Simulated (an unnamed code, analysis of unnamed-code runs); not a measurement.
# The substitutional impurity La_Li in Li2ZnCl4 (Fd-3m) at charge +2, part 2 of 2

How does the lattice of Li2ZnCl4 (Fd-3m) respond to La_Li at charge +2, and which states lie at the filling edge? The model is a cell of 56 host atoms with 1 Li taken out and 1 La put in.

unnamed code; plane-wave PAW DFT, PBEsol; relaxation and single points of a defect supercell at fixed charge in a uniform background.

So far: Starting point; Geometry, PBEsol.

### 3. Levels and charges at this geometry

Level of this step: plane-wave PAW DFT, PBEsol; single point of a charged defect supercell on the structure relaxed with PBEsol; PAW set soft_1 (unnamed code).

This run also reports how far each state near the gap is spread.

The input, qp2.point/input.yaml:

```yaml
crystal:
  checkpoint: "../qp2.relax_smeared.run"
  host: checkpoint
total_charge: 2
basis:
  ecutwfc: 420
  xc_grid: 2
hamiltonian:
  xc: pbesol
  pseudopotentials: { kind: paw, paw: { folder: soft_1 }, xc_functional: pbe }
kpoints:
  mp_grid: { grid: [1, 1, 1] }
scf:
  occupations: { method: fermi_dirac, width: 0.01 }
  max_iter: 80
output:
  forces: true
  eigenvalues: true
  charged_corrections:
    epsilon: 3.24
    static_epsilon: 8.04
    defect_position: [0.625, 0.625, 0.625]
  eigenstates: { localisation: true }
  populations: true
  band_densities: [{ bands: [v1, v1] }, { bands: [c1, c1] }]
  write_density: true
  write_potential: true
  volumetric_format: npy
  elf: true
checkpoint:
  read: "../qp2.relax_smeared.run"
  write: "../qp2.point.run"
  compress: false
  write_wavefunctions: false
  write_every: 100000
```

Started as:

```sh
$ dft run input.yaml --threads 4 --pin off --max-ram 7536MiB --backend cpu --events-out ev --progress --plain --runs-dir out
```

Numbers of over 12 decimals in the logs are rounded to 6 here.

What it wrote:

```text
[...]
crystal.checkpoint: the structure is that of <dir>, a `relax` run, at its step 6: its result, under pbesol at a charge of 2 e; 56 atoms read, 0 with a starting moment; crystal.structure_sha256 for this input is
La: projections on atomic orbitals take those of the free atom [Kr 4d10] 4f0 5s2 5p6 5d1 6s2, of charge +0.00 (hamiltonian.pseudopotentials.projection_atoms); the dataset's partial waves leave at most 1.9e-5 of an orbital's norm unspanned inside its sphere
[...]
Crystal: 56 atoms, lattice volume = 1071.315 Å³
Basis set: ecut = 420 eV, 20863 PW (Γ), exchange–correlation on 144×144×144 points (8 copies of the dense FFT grid, shifted against one another)
Bands: 243, of which v1, the nominal top of the filled ones, is band 187 counted from 1 (186 counted from 0)
Symmetry: 1 space group operations
[...]
k-points: 1
[...]
Stability of the state it starts from, as read at its close in the unpolarized treatment: not read negative (Ritz values of 1 − χ₀K, real part plus size of imaginary part, from 1.1 to 1.4, by its mixing steps under no symmetry)
[...]
SCF iter   1: F=—  HF=-69496.473020 eV  |F-HF|=—  |Δ(HF+E_count)|=         —  Δρ=1.62e-6  dr2=3.84e-8  ethr=3.24e-11  ⟨swp⟩=4.0  Hψ=603  notcnv=0
[...]
SCF iter   2: F=-69496.473020 eV  HF=-69496.473020 eV  |F-HF|=2.42e-9  |Δ(HF+E_count)|=   3.62e-9  Δρ=9.23e-7  dr2=1.56e-8  ethr=1.03e-11  ⟨swp⟩=8.0  Hψ=1377  notcnv=0
SCF 1 converged in 2 iterations: F = -69496.473020 eV  dr2 = 1.56e-8
[...]
SCF converged after 2 iterations
Free energy (F): -69496.473020 eV
[...]
Internal energy: -69496.473020 eV  (E = F + TS)
E sigma→0 (E₀):  -69496.473020 eV
Fermi energy:    4.549887 eV
[...]
--- Forces (eV/Å), atoms counted from 1 ---
  atom   1  Li     0.00207583     0.00190286     0.00210472
  atom   2  Li     0.00019582    -0.00067551    -0.00011656
  [... 1 atom left out ...]
  atom   4  Li    -0.00146126    -0.00142991    -0.00068817
  [... 3 atoms left out ...]
  atom   8  Li    -0.00203133    -0.00186247    -0.00196341
  [... 3 atoms left out ...]
  atom  12  La     0.00071248     0.00092269    -0.00081697
  [... 3 atoms left out ...]
  atom  16  Li    -0.00156037    -0.00179669    -0.00171776
  [... 9 atoms left out ...]
  atom  26  Cl     0.00013408     0.00141865     0.00142741
  [... 13 atoms left out ...]
  atom  40  Cl     0.00101968    -0.00166425    -0.00155796
  [... 3 atoms left out ...]
  atom  44  Cl    -0.00193765     0.00143400    -0.00107376
  [... 3 atoms left out ...]
  atom  48  Cl    -0.00149722    -0.00177378    -0.00070157
  [... 2 atoms left out ...]
  atom  51  Cl     0.00150663     0.00028524     0.00166952
  [... 4 atoms left out ...]
  atom  56  Cl     0.00133029     0.00138442    -0.00099653
  max |Σ_I F_I| component: 2.72e-5 eV/Å
--- Charged-cell corrections in eV (Makov–Payne, q = +2.000 e, ε = 3.240 of the electrons, 8.040 with the ions) ---
[...]
E_corr1          = +2.464730  (monopole, q²α_M/2εL)
  F Makov-Payne    = n/a  (the rows are of the electrons' constant alone; dft place-levels tells what screens the charge)
[...]
--- Band table (eV) ---
[...]
--- Löwdin populations: 56 sites ---
  site symbol       q [e]
     0     Li      2.3430
     1     Li      2.3432
  [... 1 atom left out ...]
     3     Li      2.3431
  [... 3 atoms left out ...]
     7     Li      2.3430
  [... 3 atoms left out ...]
    11     La     10.3076
  [... 3 atoms left out ...]
    15     Li      2.3430
  [... 9 atoms left out ...]
    25     Cl      7.3808
  [... 13 atoms left out ...]
    39     Cl      7.3812
  [... 3 atoms left out ...]
    43     Cl      7.3813
  [... 3 atoms left out ...]
    47     Cl      7.3806
  [... 2 atoms left out ...]
    50     Cl      7.3807
  [... 4 atoms left out ...]
    55     Cl      7.3815
  spilling = 0.006258 (of n_electrons = 374.000000)
--- Band densities, each state counted as filled ---
  window                                       electrons  max residual (eV)  cut levels
  bands: [v1, v1]                               2.000000             3.2e-9           0
  bands: [c1, c1]                               2.000000             3.2e-5           0
```

Elapsed: 6.5 s, on 4 threads of Arm Neoverse V1, shared host; peak memory 1.1 GiB.

States next to the filling edge at the first k-point, on the run's own zero (eigenstates.tsv). The participation number counts the atoms that a state is spread over, of 56; bands count from 0.

```tsv
spin	band	energy (eV)	occupation	participation	largest share on	share
both	181	2.440	2.00	20.9	Cl46	0.05
both	182	2.489	2.00	11.4	Cl53	0.15
both	183	2.489	2.00	11.4	Cl39	0.17
both	184	2.597	2.00	33.7	Cl34	0.04
both	185	2.597	2.00	33.7	Cl36	0.05
both	186	2.628	2.00	33.0	Cl45	0.04
both	187	6.471	0.00	14.9	La12	0.22
both	188	6.543	0.00	1.6	La12	0.80
both	189	6.613	0.00	1.1	La12	0.94
both	190	6.613	0.00	1.1	La12	0.94
both	191	6.677	0.00	1.1	La12	0.96
```

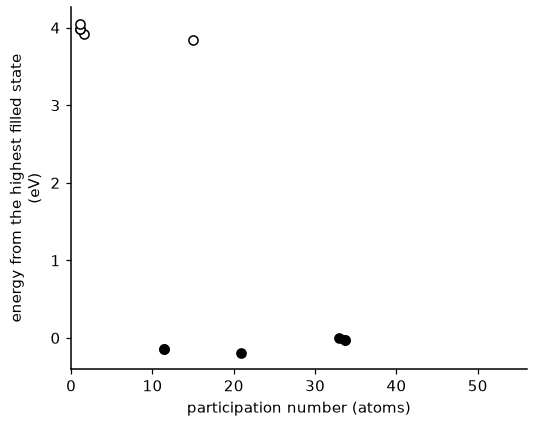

States next to the filling edge at the first k-point: energy against spread. Filled marks are occupied, open marks empty.

Under PBEsol at the zone centre alone, the highest filled state is spread over 33 of 56 atoms, and the lowest empty one, 3.84 eV above it, is spread over 15 of 56 atoms.

Valence electrons by atom (Löwdin), nearest atoms first, with the excess over far atoms of the same element, which can also hold differences between inequivalent host sites (the log counts sites from 0):

```tsv
atom	distance from the centre (Å)	electrons	excess
La12	0.01	10.308	-
Cl44	2.74	7.381	-0.200
Cl40	2.74	7.381	-0.201
Cl48	2.75	7.381	-0.201
Cl56	2.75	7.381	-0.200
Cl26	2.75	7.381	-0.201
Cl51	2.76	7.381	-0.201
Li4	3.83	2.343	-0.001
```

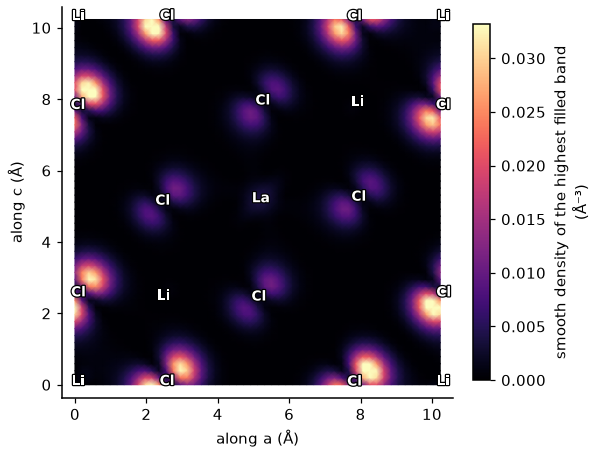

Smooth density of the highest filled band in the ac plane at fractional y = 0.625, through the centre, with atoms of Li and La and Cl within 0.45 Å of it.

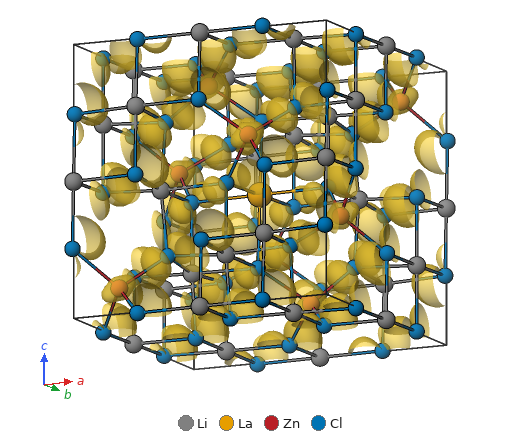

Surface of smooth density of the highest filled band = 0.0054 Å⁻³, which holds about 70 % of the integral of its size.

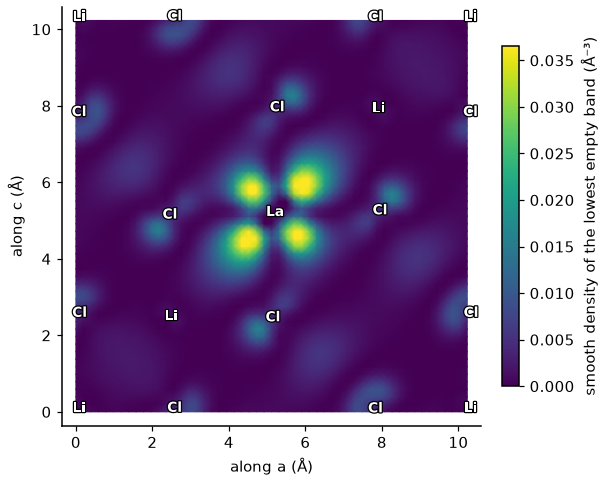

Smooth density of the lowest empty band in the ac plane at fractional y = 0.625, through the centre, with atoms of Li and La and Cl within 0.45 Å of it.

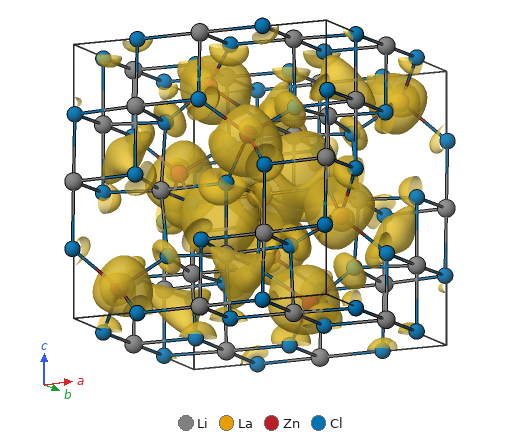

Surface of smooth density of the lowest empty band = 0.0036 Å⁻³, which holds about 70 % of the integral of its size.

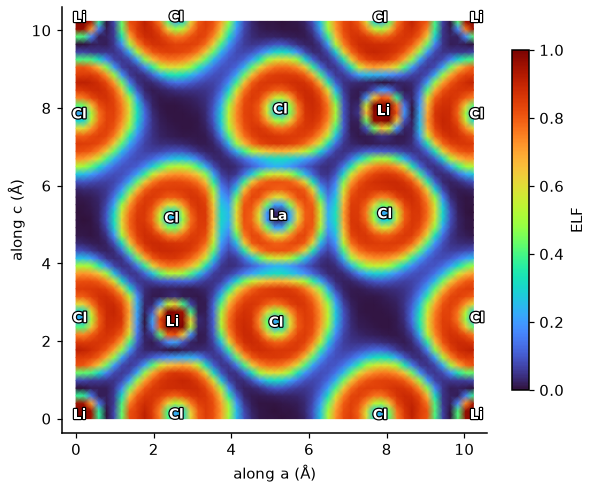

ELF in the ac plane at fractional y = 0.625, through the centre, with atoms of Li and La and Cl within 0.45 Å of it. It is the smooth field of the valence electrons, not physical close to the nuclei.

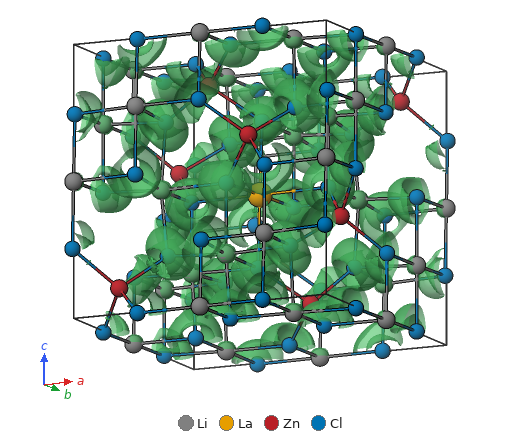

Surface of ELF = 0.85.

From the caveats of place-levels on the PBEsol run of this state at the zone centre alone, each cut to its opening words:

- charge +2: it parts from the run at its places by a charge that spreads by about 3 Å along one vector (1.8 Å or more is wide), by its potential at epsilon 3.24, taken for [...]
- charge +2: its only k-point is the zone centre, where a defect's energies can be off by tenths of an eV or more

### 4. Summary of results

```json
{
  "charge": "+2",
  "total moment": "none, the run has no spin polarisation",
  "energy gained in the first finished relaxation of this state as set up": "2.53 eV, from the randomly displaced start",
  "largest displacement from the ideal sites": "0.24 Å",
  "neighbours of La12": "Cl 2.75, Cl 2.75, Cl 2.75, Cl 2.75, Cl 2.75, Cl 2.75 Å",
  "move of La12 off its site": "0.01 Å",
  "highest filled state at the first k-point": "spread over 33 of 56 atoms",
  "lowest empty state at the first k-point": "3.84 eV above it, spread over 15 of 56 atoms"
}
```

In words: At charge +2 the cell relaxes by 2.53 eV from its start (a figure that depends in part on that start) in its first finished relaxation; after the last one (PBEsol) atoms stand up to 0.24 Å from the ideal sites; at the first k-point the highest filled state is spread over 33 of 56 atoms and the lowest empty one lies 3.84 eV above it. place-levels (PBEsol) holds charge +2 at 0 μB, and puts (+2/+1) at 3.20 eV above the valence top, with a gap of 4.19 eV. The energy fell by 2.526 eV from the randomly displaced start; against the sites as typed, Li1 ends farthest off, by 0.24 Å, once the mean shift is taken out. Against a neutral run at the same places, place-levels reads the difference in charge as wide (3.02 Å where it is widest against the cell, wide from 1.77 Å); the carrier so read can be that of either run. Keep in mind: sampling at the zone centre alone can move energies of charged and open-shell states by tenths of an eV or more in cells of this size; PBEsol makes the gap too small and tends to spread out bound carriers; spin–orbit coupling, which can matter with heavy atoms, is left out.

[Logs are printed without paths, hosts, clocks, repeated set-up lines and the standing remarks that a program may print on its own settings, such as how far it seeks lower states.]

[Hosts, paths, dates, database ids (printed as entryN), source tags and the programs' standing remarks are cut or masked in the printed files.]

[A defect's name tells the site on which it was built; relaxed atoms can leave that site.]

[For some hosts the program warned that the k-mesh of the response run may be too coarse for force constants and the static dielectric constant; such warnings are not shown here.]
